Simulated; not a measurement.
## N_i (4-fold void) in AlN (F-43m), charge −2

How does the lattice of AlN (F-43m) respond to N_i (4-fold void) at charge −2, and which states lie at the filling edge? The model is a cell of 54 host atoms with 1 N put in.

Main program and level: unnamed code; plane-wave PAW DFT, r2SCAN; relaxation and single points of a defect supercell at fixed charge in a uniform background.

## Step 1: Starting point

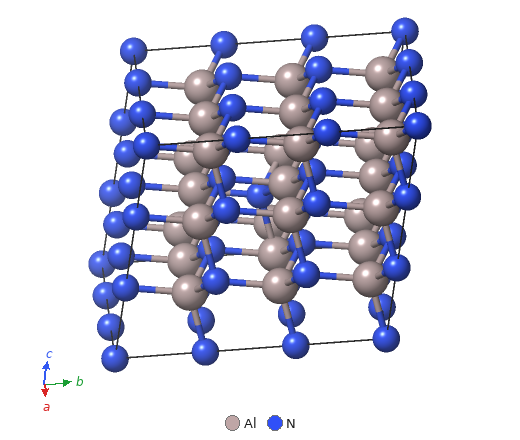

Start, viewed slightly off an axis; aluminium light grey, nitrogen blue. Bonds to atoms that aren't drawn are left out. Some periodic images of atoms are drawn too.

The cell holds 55 atoms: 27 Al and 28 N. Its edges and angles: a = 9.270 Å, b = 9.270 Å, c = 9.270 Å, α = 60.0°, β = 60.0°, γ = 60.0°. It derives from AlN (space group F-43m). Nearest the centre at fractional (0.250, 0.917, 0.250): N55 at 0.00 Å, Al21 at 1.89 Å, Al3 at 1.89 Å, Al19 at 1.89 Å, Al33 at 1.89 Å, N4 at 2.18 Å, N20 at 2.18 Å, N34 at 2.18 Å. The cell carries charge −2.

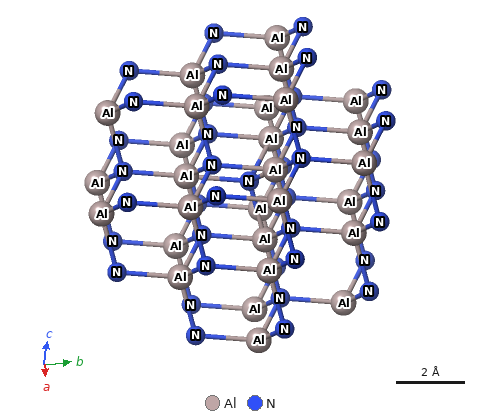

The atoms within 5 Å of the centre.

Coordinates:

```xyz
55
Lattice="0.0000 6.5546 6.5546 6.5546 0.0000 6.5546 6.5546 6.5546 0.0000" Properties=species:S:1:pos:R:3 pbc="T T T"
Al    0.0000    0.0000    0.0000
N     1.0924    1.0924    1.0924
Al    2.1849    2.1849    0.0000
N     3.2773    3.2773    1.0924
Al    4.3698    4.3698    0.0000
N     5.4622    5.4622    1.0924
Al    2.1849    0.0000    2.1849
N     3.2773    1.0924    3.2773
Al    4.3698    2.1849    2.1849
N     5.4622    3.2773    3.2773
Al    6.5546    4.3698    2.1849
N     7.6471    5.4622    3.2773
Al    4.3698    0.0000    4.3698
N     5.4622    1.0924    5.4622
Al    6.5546    2.1849    4.3698
N     7.6471    3.2773    5.4622
Al    8.7395    4.3698    4.3698
N     9.8320    5.4622    5.4622
Al    0.0000    2.1849    2.1849
N     1.0924    3.2773    3.2773
Al    2.1849    4.3698    2.1849
N     3.2773    5.4622    3.2773
Al    4.3698    6.5546    2.1849
N     5.4622    7.6471    3.2773
Al    2.1849    2.1849    4.3698
N     3.2773    3.2773    5.4622
Al    4.3698    4.3698    4.3698
N     5.4622    5.4622    5.4622
Al    6.5546    6.5546    4.3698
N     7.6471    7.6471    5.4622
Al    4.3698    2.1849    6.5546
N     5.4622    3.2773    7.6471
Al    6.5546    4.3698    6.5546
N     7.6471    5.4622    7.6471
Al    8.7395    6.5546    6.5546
N     9.8320    7.6471    7.6471
Al    0.0000    4.3698    4.3698
N     1.0924    5.4622    5.4622
Al    2.1849    6.5546    4.3698
N     3.2773    7.6471    5.4622
Al    4.3698    8.7395    4.3698
N     5.4622    9.8320    5.4622
Al    2.1849    4.3698    6.5546
N     3.2773    5.4622    7.6471
Al    4.3698    6.5546    6.5546
N     5.4622    7.6471    7.6471
Al    6.5546    8.7395    6.5546
N     7.6471    9.8320    7.6471
Al    4.3698    4.3698    8.7395
N     5.4622    5.4622    9.8320
Al    6.5546    6.5546    8.7395
N     7.6471    7.6471    9.8320
Al    8.7395    8.7395    8.7395
N     9.8320    9.8320    9.8320
N     7.6471    3.2773    7.6471
```

Screening for the image-charge correction: ε∞ = 4.64, ε0 = 8.52, computed on the host (DFPT, PBEsol, on the r2SCAN cell), and a cell off the functional's own equilibrium shifts the ionic part.

The cell's shortest repeat is 9.3 Å.

The run is spin-polarised, with the moment locked to 1 μB.

## Step 2: Geometry, r2SCAN

Random displacements of about 0.05 Å break the site symmetry at the start, so that the relaxation can reach a distorted minimum if there is one. Forces are taken at one point at (¼, ¼, ¼). The cell holds 2 electrons more than the neutral one, with a uniform background that keeps it neutral on the whole. The electron count is odd, so at least one spin is unpaired; this run locks the moment at 1 μB.

qm2_M1.relax/input.yaml

```yaml
crystal:
  lattice:
    - [0.0, 2.18487925, 2.18487925]
    - [2.18487925, 0.0, 2.18487925]
    - [2.18487925, 2.18487925, 0.0]
  atoms:
    - { symbol: Al, position: [0.0, 0.0, 0.0] }
    - { symbol: "N", position: [0.25, 0.25, 0.25] }
  supercell: [3, 3, 3]
  defects: [{ interstitial: { symbol: "N", position: [0.25, 0.916667, 0.25] } }]
total_charge: -2
basis:
  ecutwfc: 500
  xc_grid: 2
hamiltonian:
  xc: r2scan
kpoints:
  mp_grid: { grid: [1, 1, 1], shift: [0.25, 0.25, 0.25] }
magnetization:
  spin_polarized: true
  initial_magnetization: 1
  spin_locking: { lock_magnetization: hard }
scf:
  occupations: { method: fixed }
  max_iter: 100
output:
  forces: true
  charged_corrections: { epsilon: 4.64, static_epsilon: 8.52 }
relax:
  f_tol: 0.02
  max_steps: 80
  random_displacement: { amplitude: 0.05, seed: 5403 }
checkpoint:
  write: "../qm2_M1.relax.run"
  compress: false
  write_wavefunctions: true
  write_every: 100000
```

The run is started by

```
> dft run input.yaml --threads 4 --pin off --max-ram 7536MiB --backend cpu --events-out ev --progress --plain --runs-dir out
```

Numbers of over 12 decimals in the logs are rounded to 6 here.

What it wrote:

```text
[... repeated set-up lines and file paths are left out, and long positions are rounded to six places ...]
Warning: This run holds its total moment fixed (magnetization.spin_locking.lock_magnetization: hard) and mixes its density by anderson or broyden (scf.mixing.algorithm, typed or taken by auto). [...]
Engine: dft, aarch64-unknown-linux-gnu
Pseudopotentials: kind: paw
Pseudopotential: Al, paw, valence charge 3, recommended cutoff 500 eV (meta_gga), Al.paw
Pseudopotential: N, paw, valence charge 5, recommended cutoff 500 eV (meta_gga), N.paw
Functional definition: r2SCAN
  parameter k0 = 0.174
  parameter k1 = 0.065
  parameter a1 = 4.9479
  exchange = r2scan_x(k0 = k0, k1 = k1, a1 = a1)
  correlation = r2scan_c
Crystal: 55 atoms, lattice volume = 563.217 Å³
Basis set: ecut = 500 eV, 14331 PW (Γ), exchange–correlation on 144×144×144 points (8 copies of the dense FFT grid, shifted against one another)
Bands: 167, of which v1, the nominal top of the filled ones, is band 112 counted from 1 (111 counted from 0)
Symmetry: 1 space group operations
k-points: 1
Non-local potential: Al, projectors of the file, l = 0: 2, l = 1: 2, l = 2: 1
Non-local potential: N, projectors of the file, l = 0: 2, l = 1: 2, l = 2: 1
PAW form: soft (Blöchl's): semilocal exchange-correlation on the pseudo side does not see the compensation charge
PAW frozen core: Al, regenerated for the run's functional (the file was generated under x = pbe(κ = 0.804, μ = 0.219515), c = pbe(β = 0.066725))
PAW frozen core: N, regenerated for the run's functional (the file was generated under x = pbe(κ = 0.804, μ = 0.219515), c = pbe(β = 0.066725))
PAW one-centre angular grid: Al, 302 points (default); XC on 160 Gauss nodes
PAW one-centre angular grid: N, 302 points (default); XC on 160 Gauss nodes
Initial density: superposition of atomic densities (chi_scale 0.1, normalization cell, long waves kept (reshape's long-wave potential 0.16 eV rms))
Starting moments: Σ|m| = 1 μB on 55 of 55 sites
Initial wavefunctions: pseudopotential atomic-orbital guess
Functional: x = r2scan, c = r2scan; τ floored in thin density (d = 2e-4 eV/Å³)
SCF iter   1: F=—  HF=-25443.841567 eV  |F-HF|=—  |Δ(HF+E_count)|=         —  Δρ=6.61e-2 (↑6.61e-2 ↓6.46e-2)  dr2=1.20e2  dr2_τ=3.92e0  dr2_m=3.81e-1  M=1.000 μB ∫|m|=1.010 μB  β_m=1.20  ethr=3.10e-3  ⟨swp⟩=5.0  Hψ=1092  notcnv=0  defer=102
preconditioner: auto → Resta (q_TF=auto, 2.338 Å⁻¹)  ε∞=3.4  [insulator: Δε(μ)=0.091 eV  Ē_g=15.191 eV  n_scr=112 (ndim 8)  ℏωp=23.4 eV  f_vac=0.000  ε∞_Penn≈3.4]
spin=Collinear: Resta preconditioning applied to the charge; magnetization (m = ρ↑ − ρ↓) channel mixes plain (no charge-response kernel on spin).
SCF iter   2: F=—  HF=-25422.595568 eV  |F-HF|=—  |Δ(HF+E_count)|=    2.12e1  Δρ=3.44e-2 (↑3.43e-2 ↓3.44e-2)  dr2=3.30e1  dr2_τ=2.95e-1  dr2_m=7.85e-3  M=1.000 μB ∫|m|=1.127 μB  β_m=1.20  ethr=3.10e-3  ⟨swp⟩=3.0  Hψ=587  notcnv=0  defer=106  κ⁻¹=1.0e0(r=1)
SCF iter   3: F=—  HF=-25419.386479 eV  |F-HF|=—  |Δ(HF+E_count)|=    3.21e0  Δρ=1.78e-2 (↑1.78e-2 ↓1.76e-2)  dr2=4.59e0  dr2_τ=4.94e-2  dr2_m=5.48e-3  M=1.000 μB ∫|m|=1.188 μB  β_m=1.20  ethr=3.10e-3  ⟨swp⟩=2.5  Hψ=581  notcnv=0  defer=105  κ⁻¹=6.7e-2(r=2)
SCF iter   4: F=—  HF=-25419.842203 eV  |F-HF|=—  |Δ(HF+E_count)|=   4.56e-1  Δρ=1.19e-2 (↑1.18e-2 ↓1.19e-2)  dr2=1.71e0  dr2_τ=2.77e-2  dr2_m=6.66e-4  M=1.000 μB ∫|m|=1.196 μB  β_m=1.20  ethr=2.06e-3  ⟨swp⟩=2.5  Hψ=325  notcnv=0  defer=106  κ⁻¹=1.7e-2(r=3)
SCF iter   5: F=—  HF=-25419.993118 eV  |F-HF|=—  |Δ(HF+E_count)|=   1.51e-1  Δρ=5.42e-3 (↑5.42e-3 ↓5.39e-3)  dr2=3.33e-1  dr2_τ=6.53e-3  dr2_m=3.39e-4  M=1.000 μB ∫|m|=1.195 μB  β_m=1.20  ethr=7.69e-4  ⟨swp⟩=2.0  Hψ=355  notcnv=0  defer=106  κ⁻¹=3.6e-3(r=4)
SCF iter   6: F=—  HF=-25420.036562 eV  |F-HF|=—  |Δ(HF+E_count)|=   4.34e-2  Δρ=1.07e-3 (↑9.48e-4 ↓1.07e-3)  dr2=1.25e-2  dr2_τ=2.15e-4  dr2_m=9.75e-5  M=1.000 μB ∫|m|=1.197 μB  β_m=1.20  ethr=1.50e-4  ⟨swp⟩=3.0  Hψ=406  notcnv=0  defer=106  κ⁻¹=2.3e-4(r=5)
SCF iter   7: F=—  HF=-25420.040022 eV  |F-HF|=—  |Δ(HF+E_count)|=   3.46e-3  Δρ=8.08e-4 (↑7.03e-4 ↓8.08e-4)  dr2=6.04e-3  dr2_τ=8.95e-5  dr2_m=5.60e-5  M=1.000 μB ∫|m|=1.198 μB  β_m=1.20  ethr=5.60e-6  ⟨swp⟩=2.0  Hψ=405  notcnv=0  defer=107  κ⁻¹=1.7e-5(r=6)
SCF iter   8: F=—  HF=-25420.042084 eV  |F-HF|=—  |Δ(HF+E_count)|=   2.06e-3  Δρ=3.58e-4 (↑2.40e-4 ↓3.58e-4)  dr2=1.11e-3  dr2_τ=6.60e-6  dr2_m=2.87e-5  M=1.000 μB ∫|m|=1.198 μB  β_m=1.20  ethr=2.71e-6  ⟨swp⟩=2.0  Hψ=561  notcnv=0  defer=107  κ⁻¹=1.7e-6(r=7)
SCF iter   9: F=—  HF=-25420.042484 eV  |F-HF|=—  |Δ(HF+E_count)|=   3.99e-4  Δρ=2.72e-4 (↑1.71e-4 ↓2.72e-4)  dr2=5.92e-4  dr2_τ=2.77e-6  dr2_m=1.76e-5  M=1.000 μB ∫|m|=1.197 μB  β_m=1.20  ethr=4.99e-7  ⟨swp⟩=2.0  Hψ=457  notcnv=0  defer=107  κ⁻¹=9.4e-7(r=8)
SCF iter  10: F=—  HF=-25420.042631 eV  |F-HF|=—  |Δ(HF+E_count)|=   1.48e-4  Δρ=1.98e-4 (↑1.27e-4 ↓1.98e-4)  dr2=3.09e-4  dr2_τ=1.68e-6  dr2_m=9.24e-6  M=1.000 μB ∫|m|=1.197 μB  β_m=1.20  ethr=2.66e-7  ⟨swp⟩=2.5  Hψ=457  notcnv=0  defer=107  κ⁻¹=1.2e-6(r=8)
SCF iter  11: F=—  HF=-25420.042777 eV  |F-HF|=—  |Δ(HF+E_count)|=   1.46e-4  Δρ=9.84e-5 (↑6.88e-5 ↓9.84e-5)  dr2=9.64e-5  dr2_τ=4.51e-7  dr2_m=1.94e-6  M=1.000 μB ∫|m|=1.197 μB  β_m=1.20  ethr=1.39e-7  ⟨swp⟩=3.0  Hψ=460  notcnv=0  defer=107  κ⁻¹=4.4e-6(r=8)
SCF iter  12: F=—  HF=-25420.042818 eV  |F-HF|=—  |Δ(HF+E_count)|=   4.06e-5  Δρ=5.54e-5 (↑4.33e-5 ↓5.54e-5)  dr2=3.58e-5  dr2_τ=2.55e-7  dr2_m=4.48e-7  M=1.000 μB ∫|m|=1.198 μB  β_m=1.20  ethr=4.32e-8  ⟨swp⟩=3.0  Hψ=460  notcnv=0  defer=107  κ⁻¹=8.9e-6(r=8)
SCF iter  13: F=-25420.042826 eV  HF=-25420.042826 eV  |F-HF|=6.89e-8  |Δ(HF+E_count)|=   8.26e-6  Δρ=1.98e-5 (↑1.76e-5 ↓1.98e-5)  dr2=3.74e-6  dr2_τ=7.88e-8  dr2_m=8.12e-8  M=1.000 μB ∫|m|=1.198 μB  ethr=4.48e-9  ⟨swp⟩=2.0  Hψ=971  notcnv=0
SCF 1 converged in 13 iterations: F = -25420.042826 eV  dr2 = 3.74e-6
  greatest PAW one-centre occupation: 0.856 electrons in one spin orbital (limit 2), on the N atom at site 54 (counted from 0), in its partial waves of l = 0
relax step   1: F+E_penalty+E_count = -25420.04282618 eV  Δ(F+E_penalty+E_count) = +0.000e0 eV  max|allowed force component| = 5.605e0 eV/Å  Δτ_max = 0.0000 Å  (13 SCF iters, dr2 threshold 1.00e-5 eV, accepted)
[... the SCF cycles and remarks between the steps are left out from here to the last step ...]
relax step   2: F+E_penalty+E_count = -25423.78298913 eV  Δ(F+E_penalty+E_count) = -3.740e0 eV  max|allowed force component| = 3.402e0 eV/Å  Δτ_max = 0.1425 Å  (8 SCF iters, dr2 threshold 1.00e-4 eV, accepted)
[...]
relax step   6: F+E_penalty+E_count = -25425.21092892 eV  Δ(F+E_penalty+E_count) = -6.875e-4 eV  max|allowed force component| = 7.811e-2 eV/Å  Δτ_max = 0.0154 Å  (8 SCF iters, dr2 threshold 4.98e-7 eV, accepted)
relax step   7: F+E_penalty+E_count = -25425.13701646 eV  Δ(F+E_penalty+E_count) = +7.391e-2 eV  max|allowed force component| = 6.171e-1 eV/Å  Δτ_max = 0.0320 Å  (8 SCF iters, dr2 threshold 8.67e-7 eV, rejected (line search))
relax step   8: F+E_penalty+E_count = -25425.21302160 eV  Δ(F+E_penalty+E_count) = -2.093e-3 eV  max|allowed force component| = 2.705e-2 eV/Å  Δτ_max = 0.0061 Å  (10 SCF iters, accepted)
SCF iter   1: F=—  HF=-25425.213336 eV  |F-HF|=—  |Δ(HF+E_count)|=         —  Δρ=6.08e-5 (↑5.67e-5 ↓6.08e-5)  dr2=7.49e-5  dr2_τ=4.69e-5  dr2_m=3.08e-6  M=1.000 μB ∫|m|=1.155 μB  β_m=1.20  ethr=1.97e-7  ⟨swp⟩=4.0  Hψ=663  notcnv=0  defer=107
SCF iter   2: F=—  HF=-25425.213092 eV  |F-HF|=—  |Δ(HF+E_count)|=   2.43e-4  Δρ=3.77e-5 (↑3.70e-5 ↓3.77e-5)  dr2=3.47e-5  dr2_τ=1.27e-7  dr2_m=3.19e-8  M=1.000 μB ∫|m|=1.155 μB  β_m=1.20  ethr=3.36e-8  ⟨swp⟩=2.0  Hψ=544  notcnv=0  defer=102  κ⁻¹=1.0e0(r=1)
SCF iter   3: F=—  HF=-25425.213085 eV  |F-HF|=—  |Δ(HF+E_count)|=   6.72e-6  Δρ=1.90e-5 (↑1.90e-5 ↓1.88e-5)  dr2=8.55e-6  dr2_τ=4.25e-8  dr2_m=9.91e-9  M=1.000 μB ∫|m|=1.155 μB  β_m=1.20  ethr=1.56e-8  ⟨swp⟩=3.0  Hψ=436  notcnv=0  defer=102  κ⁻¹=1.4e-1(r=2)
SCF iter   4: F=—  HF=-25425.213084 eV  |F-HF|=—  |Δ(HF+E_count)|=   1.38e-6  Δρ=7.18e-6 (↑7.18e-6 ↓6.83e-6)  dr2=1.17e-6  dr2_τ=8.90e-9  dr2_m=3.74e-9  M=1.000 μB ∫|m|=1.155 μB  β_m=1.20  ethr=3.83e-9  ⟨swp⟩=2.5  Hψ=400  notcnv=0  defer=102  κ⁻¹=6.3e-3(r=3)
SCF iter   5: F=—  HF=-25425.213084 eV  |F-HF|=—  |Δ(HF+E_count)|=   2.40e-8  Δρ=3.25e-6 (↑3.16e-6 ↓3.25e-6)  dr2=2.27e-7  dr2_τ=1.42e-9  dr2_m=2.52e-9  M=1.000 μB ∫|m|=1.155 μB  β_m=1.20  ethr=5.25e-10  ⟨swp⟩=2.0  Hψ=401  notcnv=0  defer=102  κ⁻¹=1.2e-3(r=4)
SCF iter   6: F=-25425.213084 eV  HF=-25425.213084 eV  |F-HF|=6.42e-9  |Δ(HF+E_count)|=   1.72e-8  Δρ=1.76e-6 (↑1.75e-6 ↓1.76e-6)  dr2=6.46e-8  dr2_τ=4.78e-10  dr2_m=6.84e-10  M=1.000 μB ∫|m|=1.155 μB  ethr=4.48e-11  ⟨swp⟩=3.0  Hψ=785  notcnv=0
SCF 9 converged in 6 iterations: F = -25425.213084 eV  dr2 = 6.46e-8
relax step   9: F+E_penalty+E_count = -25425.21308399 eV  Δ(F+E_penalty+E_count) = -6.238e-5 eV  max|allowed force component| = 1.080e-2 eV/Å  Δτ_max = 0.0012 Å  (6 SCF iters, accepted)
NSCF: frozen V_eff on 1 k-points
the band table was solved once a step of the walk had ended and its energy, with any forces and stress, was formed, with the checks that follow a solve (1982 applications of the Hamiltonian). They found nothing against the state; [...]
iter 1 solved again at ethr=2.89e-11 eV; its pass at ethr=3.10e-3 eV (dr2=6.45e-8 eV) is discarded
SCF iter   1: F=—  HF=-25425.213084 eV  |F-HF|=—  |Δ(HF+E_count)|=         —  Δρ=1.76e-6 (↑1.75e-6 ↓1.76e-6)  dr2=6.46e-8  dr2_τ=4.77e-10  dr2_m=6.84e-10  M=1.000 μB ∫|m|=1.155 μB  β_m=1.20  ethr=2.89e-11  ⟨swp⟩=1.0  Hψ=934  notcnv=0
SCF iter   2: F=-25425.213084 eV  HF=-25425.213084 eV  |F-HF|=1.71e-9  |Δ(HF+E_count)|=   3.39e-9  Δρ=1.25e-6 (↑1.25e-6 ↓1.23e-6)  dr2=3.47e-8  dr2_τ=1.99e-10  dr2_m=2.70e-11  M=1.000 μB ∫|m|=1.155 μB  ethr=2.89e-11  ⟨swp⟩=2.0  Hψ=565  notcnv=0
SCF 10 converged in 2 iterations: F = -25425.213084 eV  dr2 = 3.47e-8
NSCF: frozen V_eff on 1 k-points
the band table was solved once a step of the walk had ended and its energy, with any forces and stress, was formed, with the checks that follow a solve (1305 applications of the Hamiltonian). They found nothing against the state; [...]
SCF converged after 2 iterations
Stability not checked: this state was not tested for a lower state beside it, because the mixer in use, unlike msr1, does not test its closes by its own steps (another_mixer; see scf.mixing.algorithm and scf.lower_state_search)
Magnetization: 1.0000 μB (112.0000 up, 111.0000 down)
Absolute magnetization: 1.1591 μB (∫|ρ↑−ρ↓|, with the PAW one-centre terms)
Spin contamination: 0.0057 ħ² per cell (⟨S²⟩ above its minimum at these occupations)
Per-site moments (μB) at R_I (Å): [(6.531425333369647e-5, 0.742463), (-0.00135701, 0.739774), (0.0023348, 0.744627), [... 52 left out ...]
Free energy (F): -25425.213084 eV
Harris-Foulkes:  -25425.213084 eV  (|F-HF|=1.71e-9)
Internal energy: -25425.213084 eV  (E = F + TS)
E sigma→0 (E₀):  -25425.213084 eV
Fermi energy:    8.663985 (↑ 8.613013, ↓ 8.663985) eV
--- Per-component energies (eV) ---
  E_band       = 368.814741
  E_kinetic    = 4529.004590
  E_local      = -6298.994628  (includes V_loc(G=0)·N_el)
  E_nonlocal   = 1520.440383
  E_hartree    = 2219.261726
  E_xc         = -2754.496668
  E_vxc        = -3337.757860  (∫ρ·V_xc dr)
  E_paw        = -16401.698601  (= ΣΔE_a)
  E_vpaw       = -661.672634  (= ΣTr[D̂ρ^β])
  E_aug_tail   = 0.000492  (compensation charges beyond the density's cutoff)
  E_vtau       = 179.270976  (kinetic-family band-sum trace: ∫τ·v_τ [+ j·A + Jᵃ·Aᵃ] dr)
  E_ewald      = -8236.279651
  E_core_change = -2.450726  (= ΣΔE_core)
  E_smearing   = -0.000000  (= −TS)
  E_closure    = -0.000000  (closes the sum)
  E_deformation_potential = -34.785481  (in the stress; not in F)
  Σ components = -25425.213084   (vs F -25425.213084, Δ=0.00e0)
--- Forces (eV/Å), atoms counted from 1 ---
  atom   1  Al    -0.00035784    -0.00357939     0.00016490
  atom   2  N      0.00172844     0.00230841     0.00095272
  atom   3  Al     0.00332059     0.00239256     0.00265197
  atom   4  N     -0.01172346     0.00138923     0.00067925
  [... 11 atoms left out ...]
  atom  16  N      0.00209404    -0.00043204     0.00391215
  [... 2 atoms left out ...]
  atom  19  Al     0.00239558    -0.00373372     0.00405546
  atom  20  N     -0.00170853    -0.00240317    -0.00226503
  atom  21  Al     0.00712697    -0.00110118    -0.00337162
  [... 11 atoms left out ...]
  atom  33  Al    -0.00009025     0.00438312    -0.00227211
  atom  34  N      0.00341542    -0.00453374    -0.00176187
  [... 20 atoms left out ...]
  atom  55  N      0.00922937     0.00395025     0.00085114
  max |Σ_I F_I| component: 5.13e-2 eV/Å
--- Charged-cell corrections in eV (Makov–Payne, q = -2.000 e, ε = 8.520) ---
  F (periodic)     = -25425.213084  (uncorrected; the corrections below are reported, never added to it)
  E_corr1          = +1.182197  (monopole, q²α_M/2εL)
  F Makov-Payne    = -25424.030887  (F + E_corr1; no measured alignment; for a localised charge, not one spread in a band: unchecked)
  no potential alignment in this run, which stands beside a crystal: run the host's input off dft write-host-input, and read the two finished runs by dft place-levels (neither reads a slab, a wire or a sheet, whose cell leaves a vacuum)
--- Band table (eV) ---
  k-point 0 ↑: bands = ["-9.0053", "-8.3112", "-7.9833", "-7.7490", [... 159 left out ...] "18.7074", "18.9182", "18.9400", "19.1936"]
  k-point 0 ↓: bands = ["-8.9260", "-8.1708", "-7.8016", "-7.7294", [... 159 left out ...] "18.7174", "18.9237", "18.9444", "19.2108"]
--- Relaxed structure (9 steps of the walk, 8 accepted, 0 SCFs on fresh bases) ---
  F+E_penalty+E_count = -25425.21308399 eV   max|allowed force component| = 1.080e-2 eV/Å
  atoms:
    - { symbol: Al, position: [-0.004842, 0.003402, -0.004229] }
    - { symbol: N, position: [0.065392, 0.102508, 0.063273] }
    - { symbol: Al, position: [0.011597, 0.007912, 0.321975] }
    - { symbol: N, position: [0.064871, 0.102377, 0.433531] }
    [... 11 atoms left out ...]
    - { symbol: N, position: [0.077748, 0.744247, 0.421515] }
    [... 2 atoms left out ...]
    - { symbol: Al, position: [0.323838, -0.009659, 0.010374] }
    - { symbol: N, position: [0.422994, 0.089494, 0.075421] }
    - { symbol: Al, position: [0.323877, -0.009651, 0.338817] }
    [... 11 atoms left out ...]
    - { symbol: Al, position: [0.341355, 0.678187, 0.321973] }
    - { symbol: N, position: [0.435834, 0.731435, 0.433473] }
    [... 20 atoms left out ...]
    - { symbol: N, position: [0.249750, 0.916340, 0.249203] }
```

Elapsed: 2.9 min, on 4 threads of Arm Neoverse V1, shared host; peak memory 1.9 GiB.

(Continued in part 2 of 2.)

[Logs are printed without paths, hosts, clocks, repeated set-up lines and the standing remarks that a program may print on its own settings, such as how far it seeks lower states.]

[Hosts, paths, dates, database ids (printed as entryN), source tags and the programs' standing remarks are cut or masked in the printed files.]

[A defect's name tells the site on which it was built; relaxed atoms can leave that site.]

[For some hosts the program warned that the k-mesh of the response run may be too coarse for force constants and the static dielectric constant; such warnings are not shown here.]
